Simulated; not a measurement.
**C2H3Cl2F: one molecule under many settings**

Aim: run C2H3Cl2F under a spread of inputs, and see what each costs and gives.

The runs use an electronic-structure code, Gaussian basis; the settings change from run to run.

## Step 1: The geometry

An earlier PBE0-D4 in a triple-zeta def2 set relaxation fixed the geometry.

8 atoms, charge 0, spin multiplicity 1.

Atoms are counted from 1 here; the program's logs count them from 0.

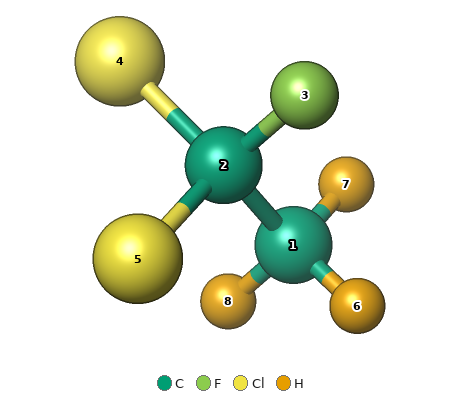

The geometry (carbon teal, fluorine green, chlorine yellow, hydrogen amber); atoms are numbered from 1 in the order of the file.

Geometry (Å):

```xyz
8

C    -0.1335   -0.5059    0.6463
C     0.1994    0.3913   -0.5113
F     1.5236    0.6432   -0.5374
Cl   -0.2324   -0.3727   -2.0559
Cl   -0.6411    1.9502   -0.3730
H     0.1634   -0.0118    1.5720
H     0.4149   -1.4420    0.5359
H    -1.2021   -0.7093    0.6676
```

## Step 2: wB97X/aug-cc-pVTZ

Options: charge +1, multiplicity 2, relativity set to scalar.

in.yaml reads:

```yaml
crystal:
  periodic: [false, false, false]
  atoms:
    - {symbol: C, position_ang: [-0.133495, -0.505921, 0.646302]}
    - {symbol: C, position_ang: [0.199363, 0.391297, -0.511326]}
    - {symbol: F, position_ang: [1.523611, 0.643229, -0.537444]}
    - {symbol: Cl, position_ang: [-0.232411, -0.372676, -2.055900]}
    - {symbol: Cl, position_ang: [-0.641135, 1.950217, -0.373038]}
    - {symbol: H, position_ang: [0.163395, -0.011829, 1.571994]}
    - {symbol: H, position_ang: [0.414921, -1.441984, 0.535870]}
    - {symbol: H, position_ang: [-1.202149, -0.709330, 0.667643]}
basis:
  gaussian: {orbitals: aug-cc-pVTZ}
total_charge: 1
magnetization: {spin_polarized: true, initial_magnetization: 1}
hamiltonian: {xc: {name: wB97X}, pseudopotentials: {relativity: scalar}}
```

On the command line:

```console
dft run in.yaml --threads 4 --pin off --events-out ev --progress --plain --max-ram 10444MiB
```

Log:

```text
Functional definition: wB97X
  name "wB97X"
  cite "Chai & Head-Gordon, J. Chem. Phys. 128, 084106 (2008) doi:10.1063/1.2834918"
  cite "Becke, J. Chem. Phys. 107, 8554 (1997) doi:10.1063/1.475007"
  parameter omega = 0.3/bohr
  parameter cx = 0.157706
  parameter cx1 = 0.726479
  parameter cx2 = 1.04760
  parameter cx3 = -5.70635
  parameter cx4 = 13.2794
  parameter css1 = -4.33879
  parameter css2 = 18.2308
  parameter css3 = -31.7430
  parameter css4 = 17.2901
  parameter cos1 = 2.37031
  parameter cos2 = -11.3995
  parameter cos3 = 6.58405
  parameter cos4 = -3.78132
  # The coefficients of nought are those of the uniform gas.
  exchange = spin_sum(e_x_unif_sr(omega)*poly(b97_u_x, 1 - cx, cx1, cx2, cx3, cx4)) + cx*exact_x_sr(omega)
      + exact_x_lr(omega)
  correlation = spin_sum(e_c_pw_same_spin*poly(b97_u_same, 1, css1, css2, css3, css4))
      + integral(e_c_pw_opposite_spin*poly(b97_u_opposite, 1, cos1, cos2, cos3, cos4))
1498 factors; their error is unknown
423 factors; integrals over basis functions are off by at most 2.1e-5 eV
mean field evaluation 1: about -29939.3972 eV, gradient 4.3e1 eV
mean field evaluation 2: about -29939.8989 eV, gradient 4.5e1 eV
mean field evaluation 4: about -29946.0765 eV, gradient 1.8e0 eV
mean field evaluation 8: about -29946.1002 eV, gradient 1.0e-1 eV
mean field evaluation 16: about -29946.0939 eV, gradient 5.1e-3 eV
mean field evaluation 32: about -29946.0939 eV, gradient 2.8e-5 eV
mean field -29946.09394228 eV, -1100.4986541873 hartree, gradient 2.2e-5 eV, S^2 0.760408; 6 other end points of the search recorded, 0 dependent functions left out
reference -29946.09390386 eV, -1100.4986527754 hartree; 29, 28 occupied and 278, 279 virtual orbitals, 1498 factors
Total energy: -29946.09390386 eV, -1100.4986527754 hartree
Relativity: scalar
```

Wall time 38 s (4 threads of Intel Xeon 6975P-C, shared host); peak memory 2.2 GiB.

⟨S²⟩ 0.760.

## Step 3: HSE06/def2-TZVP

Set apart from the defaults: atoms shaken by 0.15 Å, a grid of angular degree 23, D3(BJ) with three-body dispersion.

in.yaml reads:

```yaml
crystal:
  periodic: [false, false, false]
  atoms:
    - {symbol: C, position_ang: [-0.302049, -0.522162, 0.627726]}
    - {symbol: C, position_ang: [0.110087, 0.363188, -0.653161]}
    - {symbol: F, position_ang: [1.702732, 0.544354, -0.759332]}
    - {symbol: Cl, position_ang: [-0.223785, -0.236667, -2.113155]}
    - {symbol: Cl, position_ang: [-0.742739, 1.688287, -0.274650]}
    - {symbol: H, position_ang: [0.229252, 0.158338, 1.477317]}
    - {symbol: H, position_ang: [0.361608, -1.272381, 0.697847]}
    - {symbol: H, position_ang: [-1.293127, -1.015050, 0.711520]}
basis:
  gaussian: {orbitals: def2-TZVP, final_grid: {core_spheres: 8, valence_spheres: 7, degree: 23}}
hamiltonian: {xc: {name: HSE06}, dispersion: d3bjatm}
output: {forces: true}
```

Same command.

Log (excerpt; [...] marks lines left out):

```text
Functional definition: HSE06
  name "HSE06"
  cite "Heyd, Scuseria & Ernzerhof, J. Chem. Phys. 118, 8207 (2003) doi:10.1063/1.1564060"
  cite "Krukau, Vydrov, Izmaylov & Scuseria, J. Chem. Phys. 125, 224106 (2006) doi:10.1063/1.2404663"
  cite "Heyd & Scuseria, J. Chem. Phys. 120, 7274 (2004) doi:10.1063/1.1668634"
  cite "Ernzerhof & Perdew, J. Chem. Phys. 109, 3313 (1998) doi:10.1063/1.476928"
  cite "Perdew, Burke & Ernzerhof, Phys. Rev. Lett. 77, 3865 (1996) doi:10.1103/PhysRevLett.77.3865"
  parent pbe
[...]
  # The whole range is PBE's own exchange, as in plane waves. The composition of these papers is wPBEh.
[...]
1184 factors; their error is unknown
78 factors; integrals over basis functions are off by at most 3.2e-7 eV
[...]
mean field -29871.44481378 eV, -1097.7553493139 hartree, gradient 1.9e-5 eV, S^2 0.000000; 0 other end points of the search recorded, 0 dependent functions left out
[...]
reference -29871.44484917 eV, -1097.7553506143 hartree; 29, 29 occupied and 156, 156 virtual orbitals, 1184 factors
Total energy: -29871.57214762 eV, -1097.7600287462 hartree
Atom 0 at    -0.302049    -0.522162     0.627726 Å, force     2.471719     3.005886     0.638357 eV/Å
Atom 1 at     0.110087     0.363188    -0.653161 Å, force     2.809633    -2.724189     3.599717 eV/Å
Atom 2 at     1.702732     0.544354    -0.759332 Å, force    -3.595901    -0.002520     1.159617 eV/Å
Atom 3 at    -0.223785    -0.236667    -2.113155 Å, force    -0.818611    -1.737629    -3.537918 eV/Å
Atom 4 at    -0.742739     1.688287    -0.274650 Å, force    -1.180005     4.824515    -0.088233 eV/Å
Atom 5 at     0.229252     0.158338     1.477317 Å, force    -2.421043    -1.455124    -1.366981 eV/Å
Atom 6 at     0.361608    -1.272381     0.697847 Å, force     2.449442    -3.351598    -0.247089 eV/Å
Atom 7 at    -1.293127    -1.015050     0.711520 Å, force     0.284767     1.440660    -0.157470 eV/Å
Dipole moment:    -0.413745    -0.216037     0.231332 e Å
```

Wall time 1.4 s (4 threads of Intel Xeon 6975P-C, shared host); peak memory 0.48 GiB.

Largest force 5.317 eV/Å, dipole 2.50 D.

## Step 4: CAM-B3LYP/aug-pcseg-2

Set apart from the defaults: coordinates scaled by 1.12, D4 dispersion.

in.yaml reads:

```yaml
crystal:
  periodic: [false, false, false]
  atoms:
    - {symbol: C, position_ang: [-0.149514, -0.566631, 0.723858]}
    - {symbol: C, position_ang: [0.223287, 0.438253, -0.572685]}
    - {symbol: F, position_ang: [1.706444, 0.720417, -0.601937]}
    - {symbol: Cl, position_ang: [-0.260300, -0.417398, -2.302608]}
    - {symbol: Cl, position_ang: [-0.718072, 2.184243, -0.417803]}
    - {symbol: H, position_ang: [0.183003, -0.013249, 1.760633]}
    - {symbol: H, position_ang: [0.464712, -1.615023, 0.600174]}
    - {symbol: H, position_ang: [-1.346407, -0.794450, 0.747760]}
basis:
  gaussian: {orbitals: aug-pcseg-2}
hamiltonian: {xc: {name: CAM-B3LYP}, dispersion: d4}
output: {forces: true}
```

Launched as before.

Log (excerpt; [...] marks lines left out):

```text
Functional definition: CAM-B3LYP
  name "CAM-B3LYP"
  cite "Yanai, Tew & Handy, Chem. Phys. Lett. 393, 51 (2004) doi:10.1016/j.cplett.2004.06.011"
  cite "Iikura, Tsuneda, Yanai & Hirao, J. Chem. Phys. 115, 3540 (2001) doi:10.1063/1.1383587"
  cite "Becke, Phys. Rev. A 38, 3098 (1988) doi:10.1103/PhysRevA.38.3098"
  cite "Lee, Yang & Parr, Phys. Rev. B 37, 785 (1988) doi:10.1103/PhysRevB.37.785"
  cite "Vosko, Wilk & Nusair, Can. J. Phys. 58, 1200 (1980) doi:10.1139/p80-159"
[...]
  # Exact exchange under (alpha + beta erf(omega r))/r, Becke's under what is left of 1/r.
[...]
1452 factors; their error is unknown
581 factors; integrals over basis functions are off by at most 3.6e-5 eV
[...]
mean field -29885.07668012 eV, -1098.2563111619 hartree, gradient 5.0e-5 eV, S^2 0.000000; 0 other end points of the search recorded, 0 dependent functions left out
[...]
reference -29885.07683563 eV, -1098.2563168768 hartree; 29, 29 occupied and 278, 278 virtual orbitals, 1452 factors
Total energy: -29885.23230605 eV, -1098.2620303095 hartree
Atom 0 at    -0.149514    -0.566631     0.723858 Å, force     0.157059     0.068774    -0.056874 eV/Å
Atom 1 at     0.223287     0.438253    -0.572685 Å, force     1.164407    -0.131297     0.464189 eV/Å
Atom 2 at     1.706444     0.720417    -0.601937 Å, force    -4.646714    -0.823338     0.007857 eV/Å
Atom 3 at    -0.260300    -0.417398    -2.302608 Å, force     0.877399     1.516465     2.864575 eV/Å
Atom 4 at    -0.718072     2.184243    -0.417803 Å, force     1.654893    -2.902245    -0.336683 eV/Å
Atom 5 at     0.183003    -0.013249     1.760633 Å, force    -0.833174    -1.346011    -2.876449 eV/Å
Atom 6 at     0.464712    -1.615023     0.600174 Å, force    -1.575493     2.874810     0.181517 eV/Å
Atom 7 at    -1.346407    -0.794450     0.747760 Å, force     3.201623     0.742843    -0.248132 eV/Å
Dipole moment:    -0.197229    -0.335219     0.414808 e Å
```

Wall time 5.5 s (4 threads of Intel Xeon 6975P-C, shared host); peak memory 1.5 GiB.

Largest force 4.719 eV/Å, dipole 2.73 D.

## Step 5: LC-wPBE/def2-TZVP

This run has atoms shaken by 0.15 Å, finite nuclei.

in.yaml reads:

```yaml
crystal:
  periodic: [false, false, false]
  atoms:
    - {symbol: C, position_ang: [-0.395865, -0.558734, 0.805864]}
    - {symbol: C, position_ang: [0.041900, 0.431570, -0.532334]}
    - {symbol: F, position_ang: [1.323487, 0.448267, -0.412384]}
    - {symbol: Cl, position_ang: [-0.461015, -0.325215, -2.256111]}
    - {symbol: Cl, position_ang: [-0.706687, 1.974909, -0.460742]}
    - {symbol: H, position_ang: [0.235503, 0.185995, 1.573480]}
    - {symbol: H, position_ang: [0.197513, -1.420832, 0.630755]}
    - {symbol: H, position_ang: [-0.951823, -0.525181, 0.897726]}
basis:
  gaussian: {orbitals: def2-TZVP, nuclear_model: gaussian}
hamiltonian: {xc: {name: LC-wPBE}}
```

The command is unchanged.

Log (excerpt; [...] marks lines left out):

```text
Functional definition: LC-wPBE
  name "LC-wPBE"
  cite "Vydrov & Scuseria, J. Chem. Phys. 125, 234109 (2006) doi:10.1063/1.2409292"
  cite "Heyd & Scuseria, J. Chem. Phys. 120, 7274 (2004) doi:10.1063/1.1668634"
  cite "Ernzerhof & Perdew, J. Chem. Phys. 109, 3313 (1998) doi:10.1063/1.476928"
  cite "Perdew, Burke & Ernzerhof, Phys. Rev. Lett. 77, 3865 (1996) doi:10.1103/PhysRevLett.77.3865"
  parent pbe
[...]
1160 factors; their error is unknown
307 factors; integrals over basis functions are off by at most 3.6e-5 eV
[...]
mean field -29860.63549455 eV, -1097.3581141592 hartree, gradient 2.3e-5 eV, S^2 0.000000; 0 other end points of the search recorded, 0 dependent functions left out
reference -29860.63549456 eV, -1097.3581141594 hartree; 29, 29 occupied and 156, 156 virtual orbitals, 1160 factors
Total energy: -29860.63549456 eV, -1097.3581141594 hartree
```

It took 0.95 s on 4 threads of Intel Xeon 6975P-C, shared host; peak memory 0.3 GiB.

[end of part 1 of 2]
